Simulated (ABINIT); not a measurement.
## CaF2 (Fluorite): G0W0 in ABINIT against the wavefunction cutoff in GW

How does the gap of CaF2 (Fluorite) converge in the wavefunction cutoff in GW?

Method: LDA and many-body steps on it, plane waves, in ABINIT 10.8.3.

### 1. The structure

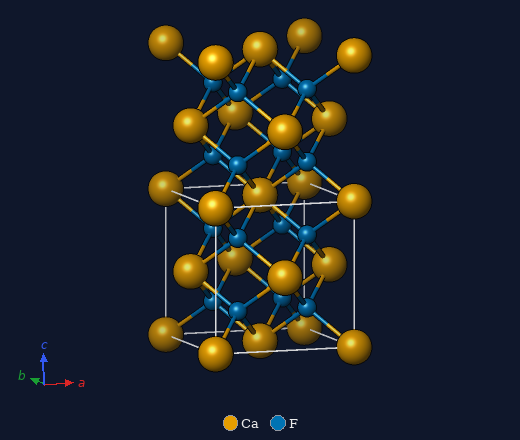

Start, viewed slightly off an axis; calcium orange, fluorine blue. 1×1×2 cells are drawn. This picture shows the conventional cell, with its axes. Some periodic images of atoms are drawn too.

The cell and positions come from the Crystallography Open Database and are kept as given unless a step says otherwise.

### 2. Screening, 4×4×4 mesh, 28 bands, screening to 106.1 eV

This step: ABINIT 10.8.3; RPA screening on LDA, plane waves, norm-conserving pseudopotentials.

The RPA dielectric matrix is built and inverted for each q.

run.abi

```
acell 3*1.0 Angstrom
rprim 
  0.000000000000 2.731000000000 2.731000000000
  2.731000000000 0.000000000000 2.731000000000
  2.731000000000 2.731000000000 -0.000000000000
ntypat 2
znucl 20 9
natom 3
typat 1 2 2
xred 
  0.000000000000 0.000000000000 0.000000000000
  0.250000000000 0.250000000000 0.250000000000
  0.750000000000 0.750000000000 0.750000000000
pp_dirpath "pseudos"
pseudos "Ca.upf, F.upf"
ecut 36
ngkpt 4 4 4
nshiftk 1
shiftk 0 0 0
kptopt 1
chksymbreak 0
istwfk *1
occopt 1
irdwfk 1
optdriver 3
nband 28
ecuteps 3.9
inclvkb 2
awtr 1
symchi 1
ecutwfn 10.8
indata_prefix "in"
outdata_prefix "out"
tmpdata_prefix "tmp"
```

Command:

```
> OMP_NUM_THREADS=1 mpirun -n 4 abinit run.abi > log
```

Log:

```text
.Version 10.8.3 of ABINIT. v10.8.2 released Aug 2026.

 Symmetries : space group Fm -3 m (#225); Bravais cF (face-center cubic)
[... echo of the input left out ...]
== DATASET  1 ==================================================================
-   mpi_nproc: 4, omp_nthreads: 1 (-1 if OMP is not activated)

--- !DatasetInfo
iteration_state: {dtset: 1, }
dimensions: {natom: 3, nkpt: 8, mband: 28, nsppol: 1, nspinor: 1, nspden: 1, mpw: 483, }
cutoff_energies: {ecut:  10.8, pawecutdg:  -1.0, }
electrons: {nelect:   2.40000000E+01, charge:   0.00000000E+00, occopt:   1.00000000E+00, tsmear:   1.00000000E-02, }

 SCREENING: Calculation of the susceptibility and dielectric matrices

 Based on a program developped by R.W. Godby, V. Olevano, G. Onida, and L. Reining.
 Incorporated in ABINIT by V. Olevano, G.-M. Rignanese, and M. Torrent.
.Using double precision arithmetic ; gwpc =  8

[... cell and pseudopotentials left out ...]
--------------------------------------------------------------------------------

 ==== K-mesh for the wavefunctions ====
 Number of points in the irreducible wedge :     8
[... list of points left out ...]
 Together with 48 symmetry operations and time-reversal symmetry
 yields    64 points in the full Brillouin Zone.

 ==== Q-mesh for the screening function ====
 Number of points in the irreducible wedge :     8
[... list of points left out ...]
 Together with 48 symmetry operations and time-reversal symmetry
 yields    64 points in the full Brillouin Zone.

 setmesh: FFT mesh size selected  =    18x   18x   18
          total number of points  =         5832

 vcoul_init : cutoff-mode = AUXILIARY_FUNCTION
 q-points for optical limit:   1
     1)      0.000010    0.000020    0.000030

- screening: taking advantage of time-reversal symmetry
- Maximum band index for partially occupied states nbvw = 12
- Remaining bands to be divided among processors   nbcw = 16
- Number of bands treated by each node ~4

 Number of electrons calculated from density =   23.6935; Expected =   24.0000
 average of density, n =  0.086186
 r_s =    1.4044
 omega_plasma =   28.3188 [eV]

 calculating chi0 at frequencies [eV] :
  1    0.000000E+00    0.000000E+00
  2    0.000000E+00    2.831877E+01

--------------------------------------------------------------------------------
  q-point number  1        q = ( 0.000000, 0.000000, 0.000000) [r.l.u.]
--------------------------------------------------------------------------------
[... chi0 elements left out ...]
 For q-point:  0.000010 0.000020 0.000030
  dielectric constant =   2.3160
  dielectric constant without local fields =   2.4768

  Average fulfillment of the sum rule on Im[epsilon] for q-point    1 :     21.08  [%]
[... wings left out ...]
  q-point number  2        q = ( 0.250000, 0.000000, 0.000000) [r.l.u.]
--------------------------------------------------------------------------------
[... chi0 elements left out ...]
  Average fulfillment of the sum rule on Im[epsilon] for q-point    2 :     39.81  [%]

 [... 6 further q-points ...]
```

It took 3.2 s on 4 MPI ranks of Arm Neoverse V1, shared host; peak memory 0.28 GiB; 13 s of CPU time.

Numbers from this step:

```yaml
eps_infinity_with_local_fields_on_this_mesh_along_the_program_s_q_direction: 2.316
the_same_without_local_fields: 2.477
plasma_frequency: 28.32 eV
plane_waves_in_the_screening_matrix: 113
```

Local fields lower ε∞ by 6 %. On a Γ-centred mesh this coarse the value itself is usually too large, while a short band sum pulls it down.

### 3. 10.8 Ha

This step: G0W0 on LDA, plane waves, norm-conserving pseudopotentials.

run.abi: that of step 2 with these lines changed.

```diff
@@ -24,8 +24,17 @@
 irdwfk 1
-optdriver 3
+optdriver 4
 nband 28
+gwcalctyp 0
+ecutsigx 10.8
+symsigma 1
+nkptgw 2
+kptgw 
+  0.5000000000 0.5000000000 0.0000000000
+  0.0000000000 0.0000000000 0.0000000000
+bdgw 
+  10 14
+  10 15
 ecuteps 3.9
-inclvkb 2
-awtr 1
-symchi 1
+irdscr 1
+ppmodel 1
 ecutwfn 10.8
```

Log:

```text
.Version 10.8.3 of ABINIT. v10.8.2 released Aug 2026.

 Symmetries : space group Fm -3 m (#225); Bravais cF (face-center cubic)
[... echo of the input left out ...]
== DATASET  1 ==================================================================
-   mpi_nproc: 4, omp_nthreads: 1 (-1 if OMP is not activated)

--- !DatasetInfo
iteration_state: {dtset: 1, }
dimensions: {natom: 3, nkpt: 8, mband: 28, nsppol: 1, nspinor: 1, nspden: 1, mpw: 483, }
cutoff_energies: {ecut:  10.8, pawecutdg:  -1.0, }
electrons: {nelect:   2.40000000E+01, charge:   0.00000000E+00, occopt:   1.00000000E+00, tsmear:   1.00000000E-02, }

 SIGMA: Calculation of the GW corrections

 Based on a program developped by R.W. Godby, V. Olevano, G. Onida, and L. Reining.
 Incorporated in ABINIT by V. Olevano, G.-M. Rignanese, and M. Torrent.
.Using double precision arithmetic ; gwpc =  8

[... cell and pseudopotentials left out ...]
--------------------------------------------------------------------------------

 ==== K-mesh for the wavefunctions ====
 Number of points in the irreducible wedge :     8
[... list of points left out ...]
 Together with 48 symmetry operations and time-reversal symmetry
 yields    64 points in the full Brillouin Zone.

 ==== Q-mesh for screening function ====
 Number of points in the irreducible wedge :     8
[... list of points left out ...]
 Together with 48 symmetry operations and time-reversal symmetry
 yields    64 points in the full Brillouin Zone.

 vcoul_init : cutoff-mode = AUXILIARY_FUNCTION
 q-points for optical limit:   1
     1)      0.000010    0.000020    0.000030
 setmesh: FFT mesh size selected  =    24x   24x   24
          total number of points  =        13824

 Number of electrons calculated from density =   23.6935; Expected =   24.0000
 average of density, n =  0.086186
 r_s =    1.4044
 omega_plasma =   28.3188 [eV]

 === KS Band Gaps ===
  >>>> For spin  1
   Minimum direct gap =   7.2058 [eV], located at k-point      :   0.0000  0.0000  0.0000
   Fundamental gap    =   6.9483 [eV], Top of valence bands at :   0.5000  0.5000  0.0000
                                       Bottom of conduction at :   0.0000  0.0000  0.0000
 SIGMA fundamental parameters:
 PLASMON POLE MODEL  1
 number of plane-waves for SigmaX                  459
 number of plane-waves for SigmaC and W            113
 number of plane-waves for wavefunctions           459
 number of bands                                    28
 number of independent spin polarizations            1
 number of spinorial components                      1
 number of k-points in IBZ                           8
 number of q-points in IBZ                           8
 number of symmetry operations                      48
 number of k-points in BZ                           64
 number of q-points in BZ                           64
 number of frequencies for dSigma/dE                 9
 frequency step for dSigma/dE [eV]                0.25
 number of omega for Sigma on real axis              0
 max omega for Sigma on real axis  [eV]           0.00
 zcut for avoiding poles [eV]                     0.10

 EPSILON^-1 parameters (SCR file):
 dimension of the eps^-1 matrix on file            113
 dimension of the eps^-1 matrix used               113
 number of plane-waves for wavefunctions           459
 number of bands                                    28
 number of q-points in IBZ                           8
 number of frequencies                               2
 number of real frequencies                          1
 number of imag frequencies                          1

 matrix elements of self-energy operator (all in [eV])

 Perturbative Calculation

--- !SelfEnergy_ee
iteration_state: {dtset: 1, }
kpoint     : [   0.500,    0.500,    0.000, ]
spin       : 1
KS_gap     :    7.900
QP_gap     :   12.685
Delta_QP_KS:    4.785
data: !SigmaeeData |
     Band     E0 <VxcDFT>   SigX SigC(E0)      Z dSigC/dE  Sig(E)    E-E0       E
       10   0.379 -20.704 -27.048   4.665   0.830  -0.204 -22.099  -1.394  -1.015
       11   0.379 -20.704 -27.048   4.665   0.830  -0.204 -22.099  -1.394  -1.015
       12   0.748 -21.146 -27.513   4.715   0.831  -0.204 -22.518  -1.372  -0.624
       13   8.648 -12.929  -6.631  -2.416   0.879  -0.138  -9.516   3.413  12.061
       14  10.204 -15.521  -7.903  -2.622   0.876  -0.141 -11.144   4.377  14.582

--- !SelfEnergy_ee
iteration_state: {dtset: 1, }
kpoint     : [   0.000,    0.000,    0.000, ]
spin       : 1
KS_gap     :    7.206
QP_gap     :   10.791
Delta_QP_KS:    3.585
data: !SigmaeeData |
     Band     E0 <VxcDFT>   SigX SigC(E0)      Z dSigC/dE  Sig(E)    E-E0       E
       10   0.490 -21.070 -27.438   4.718   0.829  -0.207 -22.438  -1.367  -0.877
       11   0.490 -21.070 -27.438   4.718   0.829  -0.207 -22.438  -1.367  -0.877
       12   0.490 -21.070 -27.438   4.718   0.829  -0.207 -22.438  -1.367  -0.877
       13   7.696  -9.975  -4.918  -2.569   0.891  -0.122  -7.757   2.218   9.914
       14   9.815 -14.315  -6.744  -2.718   0.876  -0.142 -10.064   4.251  14.066
       15   9.815 -14.315  -6.744  -2.718   0.876  -0.142 -10.064   4.251  14.066

== END DATASET(S) ==============================================================
================================================================================

 -outvars: echo values of variables after computation  --------
           etotal      0.0000000000E+00
            nband          28
             nkpt           8
          spgroup         225
 [... the other variables as echoed above ...]

 Calculation completed.
```

It took 2.6 s on 4 MPI ranks; peak memory 0.08 GiB.

This step gave:

| Item | Value |
| --- | --- |
| G0W0 gap on the points computed | 10.54 eV |
| starting gap on the mesh | 6.948 eV |
| k of the valence top | 0.5, 0.5, 0 |
| k of the conduction bottom | 0, 0, 0 |
| Z at the valence top | 0.831 |
| Z at the conduction bottom | 0.891 |
| least direct G0W0 gap on the computed points | 10.79 eV |

### 4. Screening, 4×4×4 mesh, 28 bands, screening to 106.1 eV

This step: RPA screening on LDA, plane waves, norm-conserving pseudopotentials.

run.abi: that of step 3 with these lines changed.

```diff
@@ -24,18 +24,9 @@
 irdwfk 1
-optdriver 4
+optdriver 3
 nband 28
-gwcalctyp 0
-ecutsigx 10.8
-symsigma 1
-nkptgw 2
-kptgw 
-  0.5000000000 0.5000000000 0.0000000000
-  0.0000000000 0.0000000000 0.0000000000
-bdgw 
-  10 14
-  10 15
 ecuteps 3.9
-irdscr 1
-ppmodel 1
-ecutwfn 10.8
+inclvkb 2
+awtr 1
+symchi 1
+ecutwfn 18
 indata_prefix "in"
```

Log:

```text
.Version 10.8.3 of ABINIT. v10.8.2 released Aug 2026.

 Symmetries : space group Fm -3 m (#225); Bravais cF (face-center cubic)
[... echo of the input left out ...]
== DATASET  1 ==================================================================
-   mpi_nproc: 4, omp_nthreads: 1 (-1 if OMP is not activated)

--- !DatasetInfo
iteration_state: {dtset: 1, }
dimensions: {natom: 3, nkpt: 8, mband: 28, nsppol: 1, nspinor: 1, nspden: 1, mpw: 1008, }
cutoff_energies: {ecut:  18.0, pawecutdg:  -1.0, }
electrons: {nelect:   2.40000000E+01, charge:   0.00000000E+00, occopt:   1.00000000E+00, tsmear:   1.00000000E-02, }

 SCREENING: Calculation of the susceptibility and dielectric matrices

 Based on a program developped by R.W. Godby, V. Olevano, G. Onida, and L. Reining.
 Incorporated in ABINIT by V. Olevano, G.-M. Rignanese, and M. Torrent.
.Using double precision arithmetic ; gwpc =  8

[... cell and pseudopotentials left out ...]
--------------------------------------------------------------------------------

 ==== K-mesh for the wavefunctions ====
 Number of points in the irreducible wedge :     8
[... list of points left out ...]
 Together with 48 symmetry operations and time-reversal symmetry
 yields    64 points in the full Brillouin Zone.

 ==== Q-mesh for the screening function ====
 Number of points in the irreducible wedge :     8
[... list of points left out ...]
 Together with 48 symmetry operations and time-reversal symmetry
 yields    64 points in the full Brillouin Zone.

 setmesh: FFT mesh size selected  =    24x   24x   24
          total number of points  =        13824

 vcoul_init : cutoff-mode = AUXILIARY_FUNCTION
 q-points for optical limit:   1
     1)      0.000010    0.000020    0.000030

- screening: taking advantage of time-reversal symmetry
- Maximum band index for partially occupied states nbvw = 12
- Remaining bands to be divided among processors   nbcw = 16
- Number of bands treated by each node ~4

 Number of electrons calculated from density =   23.9626; Expected =   24.0000
 average of density, n =  0.087165
 r_s =    1.3991
 omega_plasma =   28.4791 [eV]

 calculating chi0 at frequencies [eV] :
  1    0.000000E+00    0.000000E+00
  2    0.000000E+00    2.847912E+01

--------------------------------------------------------------------------------
  q-point number  1        q = ( 0.000000, 0.000000, 0.000000) [r.l.u.]
--------------------------------------------------------------------------------
[... chi0 elements left out ...]
 For q-point:  0.000010 0.000020 0.000030
  dielectric constant =   2.2106
  dielectric constant without local fields =   2.3624

  Average fulfillment of the sum rule on Im[epsilon] for q-point    1 :     21.38  [%]
[... wings left out ...]
  q-point number  2        q = ( 0.250000, 0.000000, 0.000000) [r.l.u.]
--------------------------------------------------------------------------------
[... chi0 elements left out ...]
  Average fulfillment of the sum rule on Im[epsilon] for q-point    2 :     39.95  [%]

 [... 6 further q-points ...]
```

Wall time 4.3 s (4 MPI ranks); peak memory 0.38 GiB.

This step gave:

```
ε∞ with local fields, on this mesh, along the program's q direction : 2.211
the same without local fields                                       : 2.362
plasma frequency                                                    : 28.48 eV
plane waves in the screening matrix                                 : 113
```

### 5. 18 Ha

The self-energy is evaluated for the states that the input lists, and the levels follow from it, in one-shot runs by the linearised quasiparticle equation.

This step: G0W0 on LDA, plane waves, norm-conserving pseudopotentials.

run.abi: that of step 4 with these lines changed.

```diff
@@ -24,8 +24,17 @@
 irdwfk 1
-optdriver 3
+optdriver 4
 nband 28
+gwcalctyp 0
+ecutsigx 18
+symsigma 1
+nkptgw 2
+kptgw 
+  0.5000000000 0.5000000000 0.0000000000
+  0.0000000000 0.0000000000 0.0000000000
+bdgw 
+  10 14
+  10 15
 ecuteps 3.9
-inclvkb 2
-awtr 1
-symchi 1
+irdscr 1
+ppmodel 1
 ecutwfn 18
```

Log:

```text
.Version 10.8.3 of ABINIT. v10.8.2 released Aug 2026.

 Symmetries : space group Fm -3 m (#225); Bravais cF (face-center cubic)
[... echo of the input left out ...]
== DATASET  1 ==================================================================
-   mpi_nproc: 4, omp_nthreads: 1 (-1 if OMP is not activated)

--- !DatasetInfo
iteration_state: {dtset: 1, }
dimensions: {natom: 3, nkpt: 8, mband: 28, nsppol: 1, nspinor: 1, nspden: 1, mpw: 1008, }
cutoff_energies: {ecut:  18.0, pawecutdg:  -1.0, }
electrons: {nelect:   2.40000000E+01, charge:   0.00000000E+00, occopt:   1.00000000E+00, tsmear:   1.00000000E-02, }

 SIGMA: Calculation of the GW corrections

 Based on a program developped by R.W. Godby, V. Olevano, G. Onida, and L. Reining.
 Incorporated in ABINIT by V. Olevano, G.-M. Rignanese, and M. Torrent.
.Using double precision arithmetic ; gwpc =  8

[... cell and pseudopotentials left out ...]
--------------------------------------------------------------------------------

 ==== K-mesh for the wavefunctions ====
 Number of points in the irreducible wedge :     8
[... list of points left out ...]
 Together with 48 symmetry operations and time-reversal symmetry
 yields    64 points in the full Brillouin Zone.

 ==== Q-mesh for screening function ====
 Number of points in the irreducible wedge :     8
[... list of points left out ...]
 Together with 48 symmetry operations and time-reversal symmetry
 yields    64 points in the full Brillouin Zone.

 vcoul_init : cutoff-mode = AUXILIARY_FUNCTION
 q-points for optical limit:   1
     1)      0.000010    0.000020    0.000030
 setmesh: FFT mesh size selected  =    27x   27x   27
          total number of points  =        19683

 Number of electrons calculated from density =   23.9626; Expected =   24.0000
[...]
number of omega for Sigma on real axis              0
 max omega for Sigma on real axis  [eV]           0.00
 zcut for avoiding poles [eV]                     0.10

 EPSILON^-1 parameters (SCR file):
 dimension of the eps^-1 matrix on file            113
 dimension of the eps^-1 matrix used               113
 number of plane-waves for wavefunctions           965
 number of bands                                    28
 number of q-points in IBZ                           8
 number of frequencies                               2
 number of real frequencies                          1
 number of imag frequencies                          1

 matrix elements of self-energy operator (all in [eV])

 Perturbative Calculation

--- !SelfEnergy_ee
iteration_state: {dtset: 1, }
kpoint     : [   0.500,    0.500,    0.000, ]
spin       : 1
KS_gap     :    7.900
QP_gap     :   12.932
Delta_QP_KS:    5.032
data: !SigmaeeData |
     Band     E0 <VxcDFT>   SigX SigC(E0)      Z dSigC/dE  Sig(E)    E-E0       E
       10   0.379 -22.052 -29.431   5.237   0.805  -0.242 -23.776  -1.724  -1.345
       11   0.379 -22.052 -29.431   5.237   0.805  -0.242 -23.776  -1.724  -1.345
       12   0.748 -22.613 -30.045   5.304   0.806  -0.240 -24.328  -1.716  -0.968
[...]
--- !SelfEnergy_ee
iteration_state: {dtset: 1, }
kpoint     : [   0.000,    0.000,    0.000, ]
spin       : 1
KS_gap     :    7.206
QP_gap     :   11.097
Delta_QP_KS:    3.891
data: !SigmaeeData |
     Band     E0 <VxcDFT>   SigX SigC(E0)      Z dSigC/dE  Sig(E)    E-E0       E
[...]
14   9.815 -14.771  -7.101  -2.811   0.878  -0.140 -10.508   4.263  14.078
       15   9.815 -14.771  -7.101  -2.811   0.878  -0.140 -10.508   4.263  14.078

== END DATASET(S) ==============================================================
================================================================================

 -outvars: echo values of variables after computation  --------
           etotal      0.0000000000E+00
            nband          28
             nkpt           8
          spgroup         225
 [... the other variables as echoed above ...]

 Calculation completed.
```

The job ended after 2.8 s (4 MPI ranks; peak memory 0.09 GiB; 11 s of CPU time).

This step gave:

```yaml
g0w0_gap_on_the_points_computed: 10.79 eV
starting_gap_on_the_mesh: 6.948 eV
k_of_the_valence_top: 0.5, 0.5, 0
k_of_the_conduction_bottom: 0, 0, 0
z_at_the_valence_top: 0.806
z_at_the_conduction_bottom: 0.892
least_direct_g0w0_gap_on_the_computed_points: 11.10 eV
```

The gap on the mesh goes from 6.95 eV to 10.79 eV, a correction of +3.84 eV.

(Continued in part 2 of 2.)

[Paths, hosts, dates, memory and timing lines, banners, echoed tables and standing remarks are left out of the program output.]

[Logs are printed without paths, hosts, clocks, repeated set-up lines and the standing remarks that a program may print on its own settings, such as how far it seeks lower states.]

[Runs of the session that timed out or met a known fault of the program may be left out.]

[Hosts, paths, dates, database ids (printed as entryN), source tags and the programs' standing remarks are cut or masked in the printed files.]

[G0W0 gaps are taken among the corrected bands and points alone; a level outside them can change the order at an edge.]

[Where the unnamed code stands beside ABINIT at settings called matched, ABINIT's density can come from a denser mesh and the files from another edition; pairs whose starting gaps differed by over 0.03 eV were left out, so agreement reads better than it is.]
